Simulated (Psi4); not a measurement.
# C3H8 (propane): OMP2/def2-SVP (density fitting for correlation)

What is the energy change on altering one bond length of C3H8 (propane) at OMP2/def2-SVP (density fitting for correlation)? 

The calculation is run with Psi4 1.11.

1 further run of the same task is left out (set aside as unsound or not needed).

**Experimental background.**

Q: How long are the bonds?
A: The C–C bond length is $1.52226 \pm 0.00006$ Å [2]. The C–H lengths are $1.08940 \pm 0.00022$ Å for the methyl hydrogen in the plane of the carbon atoms, $1.09087 \pm 0.00010$ Å for the methyl hydrogens out of that plane, and $1.09184 \pm 0.00015$ Å in the methylene group [2].

Q: What are the bond angles?
A: The C–C–C angle is $112.070 \pm 0.006^\circ$ [2]. The H–C–H angle is $106.448 \pm 0.044^\circ$ in the methylene group and $107.642 \pm 0.031^\circ$ between the two out-of-plane methyl hydrogens [2].

Q: How was this structure obtained?
A: It is a semiexperimental equilibrium structure, from a weighted fit to the gas-phase rotational constants of six isotopologues, corrected with MP2 rovibrational terms [2]. A second fit, with a different weighting (IRLS), moves the bond lengths by up to about $0.0004$ Å [2], which is more than the uncertainties given above.

Q: What are the rotational constants?
A: For the vibrational ground state of the parent isotopologue, $A_0 = 29207.47$ MHz, $B_0 = 8445.97$ MHz and $C_0 = 7459.00$ MHz, quoted from earlier work [2]. Zero-point motion makes these constants lower, by roughly 1%, than those of the static equilibrium structure, to which the lengths and angles above already refer.

Q: How strongly does the molecule bind a positron?
A: Resonant annihilation of positrons in the low-pressure gas gives a binding energy of $16 \pm 3$ meV for the neutral molecule [1]. This is described as an improved measurement; an earlier one, quoted in the same paper, gave $10$ meV [1].

Sources

[1] "Effect of chlorination on positron binding to hydrocarbons: experiment and theory" (2021, arXiv:2104.05338)
[2] "Equilibrium Structures of Propane and 2,2-Difluoropropane and Comparison with Other Two-Top Molecules" (2024, doi:10.3390/molecules29204877)

The runs below aren't set against these values.

## (1) The structure to begin with

The species is C3H8 (11 atoms), meant as a singlet with charge 0. SMILES: `CCC`. Geometry: relaxed at PBE0-D4/def2-TZVP.

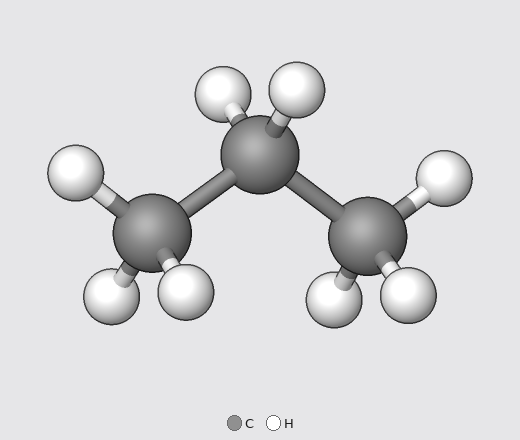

Viewed from a chosen angle; carbon grey, hydrogen white.

## (2) The energy at OMP2/def2-SVP (density fitting for correlation)

input.json

```json
{
 "schema_name": "qcschema_input",
 "schema_version": 1,
 "molecule": {
  "schema_name": "qcschema_molecule",
  "schema_version": 2,
  "symbols": ["C", "C", "C", "H", "H", "H", "H", "H", "H", "H", "H"],
  "geometry": [-1.573197, 1.36872863, -1.24438465, -0.23432604, 0.34978831, 1.08205718, 1.74667386, -1.62781008, 0.44314078, -2.5329889, -0.1462648, -2.27201772, -0.23111351, 2.24688436, -2.54848465, -2.98897981, 2.78772398, -0.74984333, 0.65573497, 1.91259181, 2.10647771, -1.62705419, -0.46241598, 2.37992108, 2.68908028, -2.339103, 2.1369023, 3.19873941, -0.84810908, -0.80445641, 0.89761991, -3.24220311, -0.52950126],
  "molecular_charge": 0,
  "molecular_multiplicity": 1,
  "fix_symmetry": "c1",
  "fix_com": true,
  "fix_orientation": true
 },
 "driver": "energy",
 "model": {
  "method": "omp2",
  "basis": "def2-SVP"
 },
 "keywords": {
  "puream": true,
  "e_convergence": 1e-09,
  "d_convergence": 1e-08,
  "scf_type": "pk",
  "num_frozen_docc": 3
 }
}
```

Command:

```sh
$ psi4 --qcschema input.json -n 1 --memory 1600MB
```

stdout:

```text
[...]
  Running in c1 symmetry.
[...]
  Nuclear repulsion =   82.789000606146473
[...]
  Multiplicity = 1
[...]
  Nalpha       = 13
  Nbeta        = 13
[...]
    Number of basis functions: 82
[...]
   @RHF iter   1:  -118.07009598827328   -4.36274e-01   4.97052e-03 ADIIS/DIIS
[...]
   @RHF iter  10:  -118.18209777085411   -3.56692e-12   3.19291e-09 DIIS
[...]
    Orbital Energies [Eh]
    ---------------------
    Doubly Occupied:
       1A    -11.219562     2A    -11.215758     3A    -11.215701
       4A     -1.046095     5A     -0.916628     6A     -0.792071
       7A     -0.625518     8A     -0.600349     9A     -0.552629
      10A     -0.531283    11A     -0.479611    12A     -0.477611
      13A     -0.467215
[...]
  @RHF Final Energy:  -118.18209777085411
   => Energetics <=
    Nuclear Repulsion Energy =             82.7890006061464732
    One-Electron Energy =                -321.6621344927361861
    Two-Electron Energy =                 120.6910361157355851
    Total Energy =                       -118.1820977708541136
[...]
 Multipole Moments:
 ------------------------------------------------------------------------------------
     Multipole            Electronic (a.u.)      Nuclear  (a.u.)        Total (a.u.)
 ------------------------------------------------------------------------------------
 L = 1.  Multiply by 2.5417464519 to convert [e a0] to [Debye]
 Dipole X            :          0.2997505           -0.3040569           -0.0043064
 Dipole Y            :         -0.4469515            0.4533453            0.0063939
 Dipole Z            :         -1.3841641            1.4038776            0.0197135
 Magnitude           :                                                    0.0211672
[...]
	Warning: cc_lambda option is changed to TRUE
	For this residual convergence, default PCG convergence is:     1.00e-07
[...]
	DF-MP2 Total Energy (a.u.)         :  -118.62670992006501
[...]
	DF-MP2 Total Energy (a.u.)         :  -118.62927896254109
[...]
	DF-OMP2 Total Energy (a.u.)        :  -118.62927896253947
[...]
```

The result, in JSON:

```text
{
 "driver": "energy",
 "model": {
  "method": "omp2",
  "basis": "def2-SVP"
 },
 "success": true,
 "return_result": -118.62927896253947,
 "properties": {
  "calcinfo_nbasis": 82,
  "calcinfo_nmo": 82,
  "calcinfo_nalpha": 13,
  "calcinfo_nbeta": 13,
  "calcinfo_natom": 11,
  "nuclear_repulsion_energy": 82.78900060614647,
  "return_energy": -118.62927896253947,
  "scf_one_electron_energy": -321.6621344927362,
  "scf_two_electron_energy": 120.69103611573559,
  "scf_dipole_moment": [-0.004306396096803278, 0.006393874277215272, 0.019713515928082348],
  "scf_total_energy": -118.18209777085411,
  "scf_iterations": 10,
  "mp2_singles_energy": 0.0,
  "mp2_doubles_energy": -0.4446121492108953,
  "mp2_correlation_energy": -0.4446121492108972,
  "mp2_total_energy": -118.62670992006501
 }
}
```

Wall time 7.8 s (1 thread of Intel Xeon Platinum 8488C (Sapphire Rapids), shared host); peak memory 0.27 GiB.

## (3) The distorted shape, same level

c3h8.inp

```
memory 1.6 GB

molecule system {
  C
  C 1 1.519314
  C 2 1.519344 1 112.6986
  H 1 1.093802 2 111.05526 3 59.74967
  H 1 1.093878 4 107.40934 2 121.6069
  H 1 1.9666 4 107.72339 5 115.78993
  H 2 1.095282 1 109.48846 4 -178.14341
  H 2 1.095259 7 105.98003 3 117.98955
  H 3 1.092581 2 111.69513 8 -57.87864
  H 3 1.093865 9 107.72405 2 122.20698
  H 3 1.093899 9 107.7232 10 115.58275
  symmetry c1
}

set puream true
set e_convergence 1e-09
set d_convergence 1e-08
set scf_type pk
set num_frozen_docc 3

E, wfn = energy('omp2/def2-SVP', return_wfn=True)
```

Command:

```sh
$ psi4 -i c3h8.inp -o c3h8.out -n 1
```

c3h8.out:

```text
[...]
  Running in c1 symmetry.
[...]
  Nuclear repulsion =   80.637678701177663
[...]
  Multiplicity = 1
[...]
  Nalpha       = 13
  Nbeta        = 13
[...]
    Number of basis functions: 82
[...]
   @RHF iter   1:  -117.88965602035000   -6.08137e-01   5.26136e-03 DIIS/ADIIS
[...]
   @RHF iter  11:  -118.04106580290511   -9.47864e-12   7.34580e-09 DIIS
[...]
    Orbital Energies [Eh]
    ---------------------
    Doubly Occupied:
       1A    -11.296246     2A    -11.236935     3A    -11.232590
       4A     -1.059801     5A     -0.915261     6A     -0.800391
       7A     -0.644909     8A     -0.592362     9A     -0.554159
      10A     -0.546561    11A     -0.499059    12A     -0.483339
      13A     -0.364269
[...]
  @RHF Final Energy:  -118.04106580290511
   => Energetics <=
    Nuclear Repulsion Energy =             80.6376787011776628
    One-Electron Energy =                -316.9057219172978535
    Two-Electron Energy =                 118.2269774132150815
    Total Energy =                       -118.0410658029051092
[...]
 Multipole Moments:
 ------------------------------------------------------------------------------------
     Multipole            Electronic (a.u.)      Nuclear  (a.u.)        Total (a.u.)
 ------------------------------------------------------------------------------------
 L = 1.  Multiply by 2.5417464519 to convert [e a0] to [Debye]
 Dipole X            :         -0.0006777            0.0004249           -0.0002528
 Dipole Y            :         -0.8561611            0.2491918           -0.6069693
 Dipole Z            :          0.8770695           -0.4955904            0.3814791
 Magnitude           :                                                    0.7168948
[...]
	Warning: cc_lambda option is changed to TRUE
	For this residual convergence, default PCG convergence is:     1.00e-07
[...]
	DF-MP2 Total Energy (a.u.)         :  -118.49549397853595
[...]
	DF-MP2 Total Energy (a.u.)         :  -118.50119919557484
[...]
	DF-OMP2 Total Energy (a.u.)        :  -118.50119919558446
[...]
```

Wall time 8.7 s (1 thread of Intel Xeon Platinum 8488C (Sapphire Rapids), shared host); peak memory 0.27 GiB.

## (4) Results

Level: OMP2/def2-SVP (density fitting for correlation), 3 core orbitals frozen.

| quantity | value |
| --- | --- |
| first shape: total energy | -118.62928 Eh |
| first shape: HOMO energy (Hartree–Fock orbitals) | -12.71 eV |
| first shape: LUMO energy (Hartree–Fock orbitals) | 4.77 eV |
| first shape: HOMO–LUMO gap (Hartree–Fock orbitals) | 17.48 eV |
| first shape: correlation energy (3 core orbitals frozen) | -447.2 mEh |
| distorted shape: total energy | -118.50120 Eh |
| distorted shape: HOMO energy (Hartree–Fock orbitals) | -9.91 eV |
| distorted shape: LUMO energy (Hartree–Fock orbitals) | 2.37 eV |
| distorted shape: HOMO–LUMO gap (Hartree–Fock orbitals) | 12.28 eV |
| distorted shape: correlation energy (3 core orbitals frozen) | -460.1 mEh |
| energy change with the C1–H6 bond stretched from 1.093 to 1.967 Å | 3.485 eV |

**Reading.** With the C1–H6 bond stretched from 1.093 to 1.967 Å the energy rises by 3.49 eV (80 kcal/mol). The first shape isn't relaxed at this level, so the change isn't measured from a minimum. A restricted reference can't describe the breaking bond well at this length.
